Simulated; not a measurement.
# Run report: W$_{3}$O, single-point calculation

System: W$_{3}$O (8 atoms in the cell).
Method: DFT LDA, scalar-relativistic, plane waves, PAW, no spin polarisation.

The structure derives from a Materials Project entry. It belongs to a series of runs on one base structure; here: all atoms moved at random, sigma 0.02 A a component, cell strained at random, sigma 0.06. Figures and captions count atoms from 1; the log counts them from 0 in places.

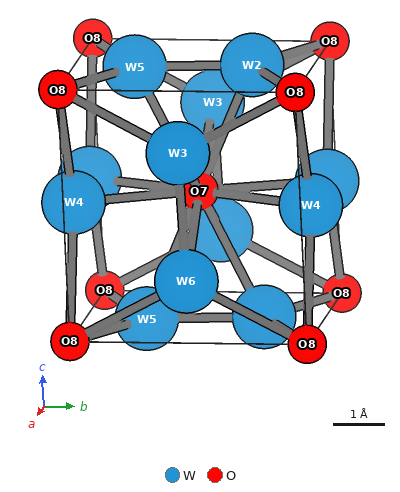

The structure as given in the input (ball-and-stick view of the cell of the calculation, set on other vectors, seen at an oblique angle; atoms are numbered from 1 in the order of the input).

### Input file
```yaml
crystal:
  lattice:
    - [4.9881990337, -0.3315933068, 0.1182988546]
    - [-0.3315933068, 4.5076134228, 0.039769318]
    - [0.1182988546, 0.039769318, 4.7336162514]
  atoms:
    - { symbol: W, position: [0.5027706602, 0.7484110303, 0.0003368425] }
    - { symbol: W, position: [-0.0048807082, 0.5020588565, 0.7461268876] }
    - { symbol: W, position: [0.2473873776, 0.0037109345, 0.4935105572] }
    - { symbol: W, position: [0.4983655012, 0.2518260057, 0.004970458] }
    - { symbol: W, position: [0.0068617281, 0.4984901354, 0.2512195117] }
    - { symbol: W, position: [0.7540540002, -0.0034778349, 0.5045626548] }
    - { symbol: O, position: [0.4953267241, 0.4936584352, 0.498853507] }
    - { symbol: O, position: [0.0001147167, 0.0053224373, 0.0004195812] }
basis:
  ecutwfc: 420
kpoints:
  mp_grid: { grid: [8, 8, 8] }
hamiltonian:
  xc: lda
scf:
  occupations: { method: gaussian, width: 0.15 }
output:
  forces: true
  stress: true
  eigenvalues: true
  write_density: true
  write_potential: true
  elf: true
  volumetric_format: npy
```

Launch command:
```bash
dft run input.yaml --threads 2 --pin off --max-ram 5120MiB --backend cpu --events-out ev --progress --plain --runs-dir out
```

### Log
```
Engine: dft, x86_64-unknown-linux-gnu
Pseudopotentials: kind: paw
Pseudopotential: W, paw, valence charge 14, recommended cutoff 420 eV (normal), W.paw
Pseudopotential: O, paw, valence charge 6, recommended cutoff 420 eV (normal), O.paw
Functional definition: SPW92
  exchange = slater_x
  correlation = pw_c
Crystal: 8 atoms, lattice volume = 105.840 Å³
Basis set: ecut = 420 eV, 2061 PW (Γ)
Bands: 58, of which v1, the nominal top of the filled ones, is band 48 counted from 1 (47 counted from 0)
Symmetry: 1 space group operations
Space group: P1 (ITA 1), of the structure as read, at distance tolerance 4.7e-5 Å
k-points: 260 of 512 (time reversal used)
Non-local potential: W, projectors of the file, l = 0: 3, l = 1: 2, l = 2: 2, l = 3: 1
Non-local potential: O, projectors of the file, l = 0: 2, l = 1: 2, l = 2: 1
PAW form: soft (Blöchl's): semilocal exchange-correlation on the pseudo side does not see the compensation charge
PAW frozen core: W, regenerated for the run's functional, and the local potential with it (the file was generated under x = pbe(κ = 0.804, μ = 0.2195149727645171), c = pbe(β = 0.06672455060314922))
PAW frozen core: O, regenerated for the run's functional, and the local potential with it (the file was generated under x = pbe(κ = 0.804, μ = 0.2195149727645171), c = pbe(β = 0.06672455060314922))
PAW one-centre angular grid: W, 590 points (default); XC on 64 Gauss nodes
PAW one-centre angular grid: O, 110 points (default); XC on 64 Gauss nodes
Initial density: superposition of atomic densities (neutral atoms: chi_scale 0, normalization atom), corrected by the library's trained network
Initial wavefunctions: pseudopotential atomic-orbital guess
Functional: x = slater, c = lda
SCF iter   1: F=—  HF=-61877.604291 eV  |F-HF|=—  |Δ(HF+E_count)|=         —  Δρ=2.43e-2  dr2=5.17e-1  ethr=1.77e-3  ⟨swp⟩=4.7  Hψ=56077  notcnv=0
preconditioner: auto → Kerker (q_TF=auto, 2.684 Å⁻¹)  [metal: Δε(μ)=0.000 eV  Ē_g=6.758 eV  σ=0.150 eV  W_gap=0.00  n_scr=30 (ndim 8)  ℏωp=25.0 eV  f_vac=0.000  D(μ)=5.64/eV (n_scr^D=56)]
SCF iter   2: F=—  HF=-61877.520607 eV  |F-HF|=—  |Δ(HF+E_count)|=   8.37e-2  Δρ=1.06e-2  dr2=1.02e-1  ethr=5.39e-4  ⟨swp⟩=1.6  Hψ=17742  notcnv=0  defer=4
SCF iter   3: F=—  HF=-61877.497911 eV  |F-HF|=—  |Δ(HF+E_count)|=   2.27e-2  Δρ=1.71e-3  dr2=2.75e-3  ethr=1.06e-4  ⟨swp⟩=2.0  Hψ=19842  notcnv=0  defer=4
SCF iter   4: F=—  HF=-61877.497174 eV  |F-HF|=—  |Δ(HF+E_count)|=   7.37e-4  Δρ=2.21e-4  dr2=6.85e-5  ethr=2.86e-6  ⟨swp⟩=2.0  Hψ=20190  notcnv=0  defer=4
SCF iter   5: F=—  HF=-61877.497162 eV  |F-HF|=—  |Δ(HF+E_count)|=   1.24e-5  Δρ=4.88e-5  dr2=4.71e-6  ethr=7.13e-8  ⟨swp⟩=2.5  Hψ=21957  notcnv=0  defer=80
SCF iter   6: F=—  HF=-61877.497160 eV  |F-HF|=—  |Δ(HF+E_count)|=   1.26e-6  Δρ=1.09e-5  dr2=2.65e-7  ethr=4.91e-9  ⟨swp⟩=2.0  Hψ=20498  notcnv=0  defer=93
SCF iter   7: F=-61877.497160 eV  HF=-61877.497160 eV  |F-HF|=4.23e-9  |Δ(HF+E_count)|=   4.63e-8  Δρ=2.61e-6  dr2=6.83e-9  ethr=1.04e-10  ⟨swp⟩=14.6  Hψ=103653  notcnv=0
SCF 1 converged in 7 iterations: F = -61877.497160 eV  dr2 = 6.83e-9
  greatest PAW one-centre occupation: 1.000 electrons in one spin orbital (limit 2), on the W atom at site 5 (counted from 0), in its partial waves of l = 0
```

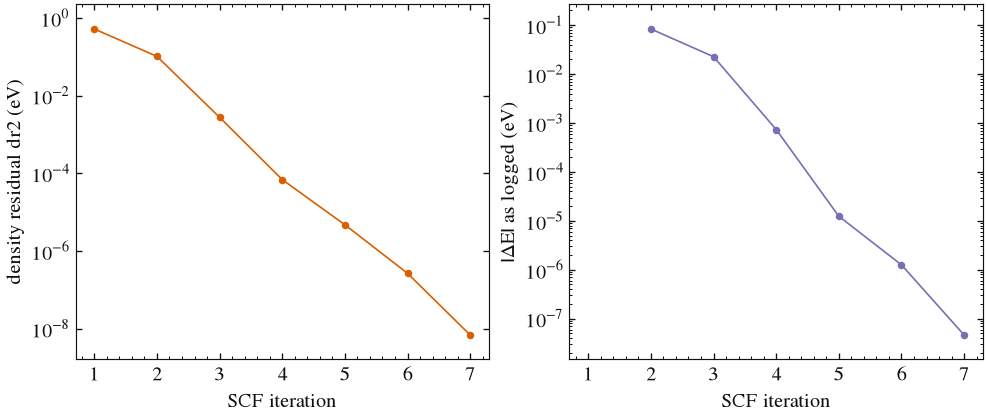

Convergence of the self-consistent field: density residual dr2 and size of the energy change against the SCF iteration. The residual falls at every step.

```
SCF converged after 7 iterations
Free energy (F): -61877.497160 eV
Harris-Foulkes:  -61877.497160 eV  (|F-HF|=4.23e-9)
Internal energy: -61877.430381 eV  (E = F + TS)
E sigma→0 (E₀):  -61877.463771 eV
Entropy (-TS):   -0.066779 eV (-8.347 meV/atom)
Fermi energy:    21.302936 eV
--- Per-component energies (eV) ---
  E_band       = -461.705005
  E_kinetic    = 3070.309986
  E_local      = -4193.873923  (includes V_loc(G=0)·N_el)
  E_nonlocal   = 153.046573
  E_hartree    = 1495.104518
  E_xc         = -1739.086740
  E_vxc        = -1625.057274  (∫ρ·V_xc dr)
  E_paw        = -50154.044044  (= ΣΔE_a)
  E_vpaw       = -856.343374  (= ΣTr[D̂ρ^β])
  E_aug_tail   = 0.004136  (compensation charges beyond the density's cutoff)
  E_ewald      = -10510.783648
  E_core_change = 1.892761  (= ΣΔE_core)
  E_smearing   = -0.066779  (= −TS)
  E_closure    = 0.000000  (closes the sum)
  Σ components = -61877.497160   (vs F -61877.497160, Δ=0.00e0)
--- Forces (eV/Å), atoms counted from 1 ---
  atom   1  W      0.93066252     1.15324251     0.09655102
  atom   2  W      0.21306475    -0.05040896     0.32918895
  atom   3  W      0.69877207     1.47642362     0.72137850
  atom   4  W     -0.86259892    -1.13757119    -0.24158248
  atom   5  W     -0.29264187    -0.04717220    -0.33807005
  atom   6  W     -0.68633406    -1.43386359    -0.50777257
  atom   7  O     -0.02615197    -0.09056724    -0.07356098
  atom   8  O      0.02522902     0.12991663     0.01386765
  max |Σ_I F_I| component: 1.55e-6 eV/Å
--- Stress (GPa, compression-positive) ---
        7.949444       1.717293      -2.061565
        1.717294      22.505653      -2.319562
       -2.061565      -2.319562      13.403794
  P = ⅓ Tr σ = 14.6196 GPa (146.196 kbar)
--- Band table (eV; the first three rows and the last of 260) ---
  k-point 0: bands = ["-52.8595", "-52.7405", "-52.6521", "-52.5085", "-52.3921", "-52.3174", "-19.2664", "-18.5596", "-17.9604", "-17.5014", "-17.4329", "-17.3261", "-16.8635", "-16.8004", "-16.7952", "-16.7177", "-16.7084", "-16.6480", "-16.5242", "-16.4964", "-16.3106", "-16.0121", "-15.5257", "-15.0439", "2.0309", "2.2835", "14.1723", "14.2280", "14.3689", "14.5602", "14.6335", "14.6737", "15.0240", "15.4759", "15.7738", "16.5070", "16.9226", "16.9483", "17.5241", "18.0990", "18.9567", "19.2050", "19.5987", "19.7963", "20.2227", "20.2397", "20.5874", "21.3808", "21.8664", "22.4121", "22.8019", "23.0136", "23.6845", "24.0461", "24.4493", "24.6649", "24.7006", "25.1139"]
  k-point 1: bands = ["-52.8576", "-52.7342", "-52.6487", "-52.5083", "-52.4042", "-52.3175", "-19.2668", "-18.4671", "-17.9637", "-17.4957", "-17.4103", "-17.3225", "-16.8828", "-16.8178", "-16.7700", "-16.7283", "-16.7192", "-16.6365", "-16.5114", "-16.4973", "-16.3265", "-16.0126", "-15.6551", "-15.0440", "2.0521", "2.2838", "13.7890", "14.2607", "14.4421", "14.5994", "14.6802", "14.9697", "15.1894", "15.5139", "15.9526", "16.5485", "16.8072", "17.1298", "17.5276", "18.1263", "18.8671", "19.1857", "19.5322", "19.6736", "20.1906", "20.2861", "20.6789", "21.1995", "21.9281", "22.4936", "22.7172", "23.0001", "23.4991", "23.9016", "24.4254", "24.6602", "24.8946", "25.0210"]
  k-point 2: bands = ["-52.8533", "-52.7204", "-52.6341", "-52.5080", "-52.4383", "-52.3178", "-19.2679", "-18.2229", "-17.9438", "-17.4814", "-17.3750", "-17.2889", "-16.9119", "-16.8547", "-16.7767", "-16.7555", "-16.6959", "-16.6098", "-16.5106", "-16.4762", "-16.3707", "-16.0192", "-16.0057", "-15.0443", "2.1048", "2.2834", "13.3912", "14.4061", "14.4171", "14.6068", "14.8013", "15.1329", "15.4346", "15.9308", "16.2154", "16.7127", "16.9323", "17.4995", "17.7556", "18.2185", "18.6498", "18.9850", "19.2037", "19.3871", "20.0353", "20.3881", "20.8456", "21.0523", "21.9229", "22.4955", "22.7639", "23.0479", "23.1139", "23.6779", "24.2293", "24.4396", "24.8176", "25.0316"]
  k-point 259: bands = ["-52.6187", "-52.6123", "-52.6042", "-52.5652", "-52.5523", "-52.5314", "-17.5205", "-17.4183", "-17.4111", "-17.2903", "-17.2880", "-17.2544", "-17.1160", "-17.1018", "-16.8449", "-16.8418", "-16.7792", "-16.7734", "-16.7605", "-16.6905", "-16.6255", "-16.5628", "-16.5213", "-16.4564", "2.2951", "2.3949", "14.5155", "14.5496", "14.5697", "14.7798", "14.8543", "14.8905", "17.3499", "17.3958", "17.5140", "17.6104", "17.7759", "17.9058", "19.2048", "19.2517", "19.4090", "19.6004", "19.7924", "19.8780", "20.0566", "20.1407", "20.3747", "20.6512", "21.2268", "21.2508", "21.5549", "21.8292", "22.0547", "22.2219", "22.6347", "22.7904", "23.6782", "23.8397"]
```

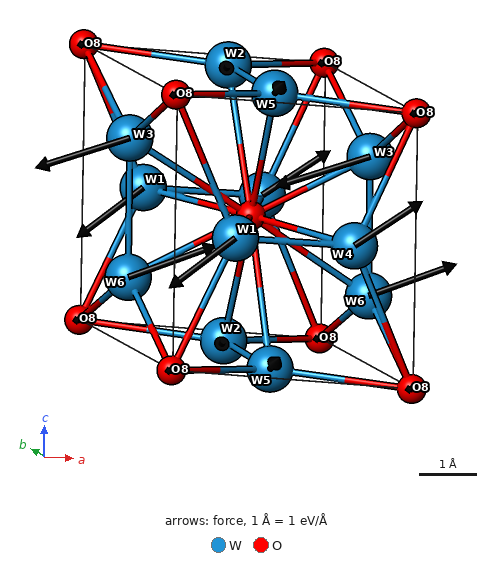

Forces on the atoms as black arrows (ball-and-stick view of the cell of the calculation, set on other vectors, seen slightly off an axis; atoms are numbered from 1 in the order of the input); the smallest are left out. The largest act on W3 (1.79 eV/Å); W6 (1.67 eV/Å); W1 (1.49 eV/Å); W4 (1.45 eV/Å). The geometry is not a stationary point of this energy.

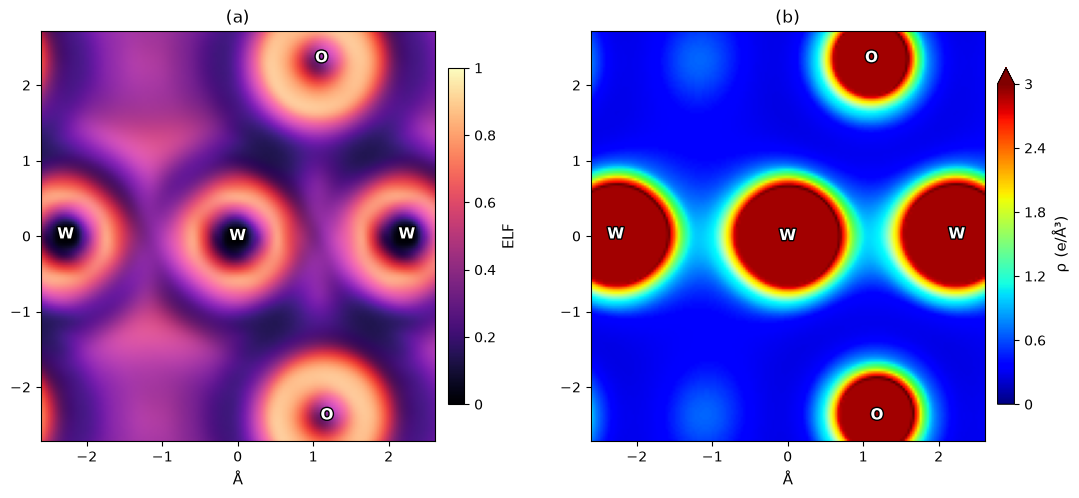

(a) electron localisation function; (b) valence electron density on the (001) plane of the conventional cell. W–W (2.24 Å): ρ at the midpoint is about 0.97 e/Å³; the ELF is about 0.35 at the midpoint; no shared electron pair. Away from the nuclei the density in this plane falls to 0.21 e/Å³ at its lowest. 5. The strong features right at W lie inside the PAW spheres (semicore, d or f shells) and say nothing about bonding. In a PAW calculation such maps are meaningful between the atoms, not at the nuclei.

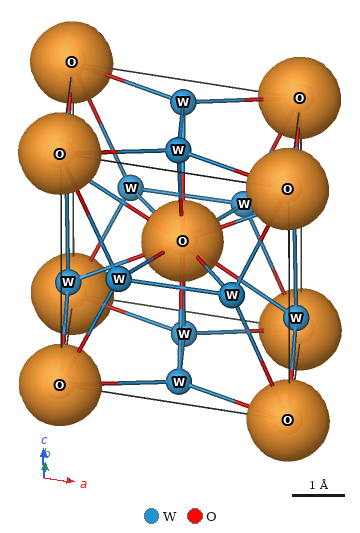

Isosurface of the electron localisation function at 0.65 (orange), seen at an oblique angle. Core shells and regions of very low density are left out. Sticks mark near contacts. The outline is the cell set on symmetry axes. Along the contacts the grid gives the following. W–W (2.24 Å): the ELF is about 0.35 at the midpoint (no localised pair between them). W–O (2.38 Å): the ELF is about 0.10 at the midpoint (a polar contact without a shared pair, in a metal).

### Key numbers

| quantity | value |
| --- | --- |
| outcome | converged |
| space group (tolerance 0.01 Å) | P1 (1) |
| electrons treated | 96 |
| free energy | −61877.4972 eV |
| Fermi energy | 21.303 eV |
| gap on the k-point mesh | none (metallic) |
| pressure | 14.62 GPa |
| largest force (length of the vector) | 1.786 eV/Å |
| hardware | 2 threads of Intel Xeon (Sapphire Rapids), 32 GiB of memory available, shared host |
| wall time | 53 s (CPU time 1.7 min) |
| peak memory | 1.2 GiB |

### Remarks

Spin–orbit coupling is left out, which matters for W.
